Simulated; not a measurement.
# ε₂ of BaF₂: PBE, PBEsol and r²SCAN compared

Frankdicksonite (BaF₂), cubic, space group Fm3̄m (No. 225), with a = 6.200 Å. The same cell was run with PBE, PBEsol and r²SCAN on 10 × 10 × 10 k-points with the bands interpolated in between, for independent particles. The plot shows ε₂.

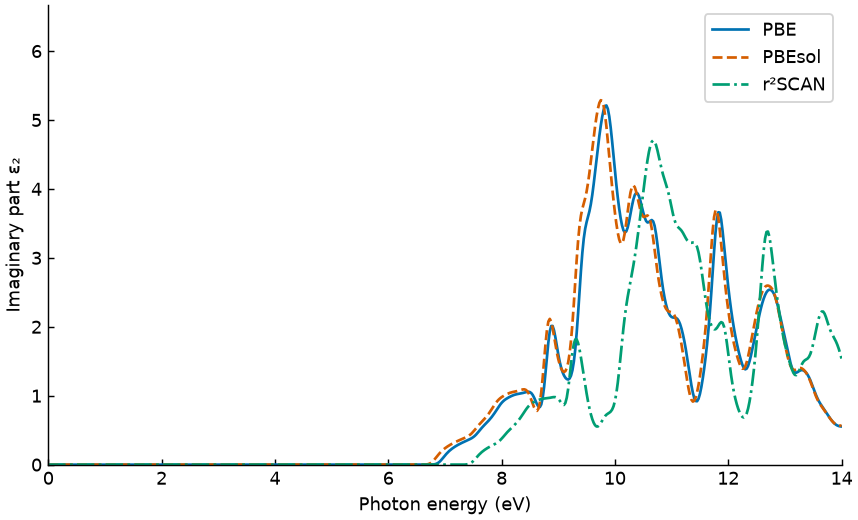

| functional | smallest vertical gap (eV) | ε∞ |
| --- | --- | --- |
| PBE | 6.93 | 2.52 |
| PBEsol | 6.80 | 2.55 |
| r²SCAN | 7.50 | 2.38 |

r²SCAN opens the widest vertical gap, 7.50 eV, 0.70 eV more than PBEsol, and has the lowest ε∞. The attraction between electron and hole is left out; with a gap this wide it binds excitons that shape the first part of a measured spectrum. Local fields are left out. All of these functionals as a rule give too small a gap.

Unless a measurement is named, the values are calculated.

Wall times of the underlying runs (SCF, optical response and bands, BaF2, 3 atoms, k-mesh 6×6×6, dense mesh 10×10×10), all on 4 threads of Arm Neoverse V1, shared host:

| level | cutoff | wall time |
| --- | --- | --- |
| PBEsol | 420 eV | 8.9 s |
| r2SCAN | 500 eV | 25 s |
| PBE | 420 eV | 9.1 s |
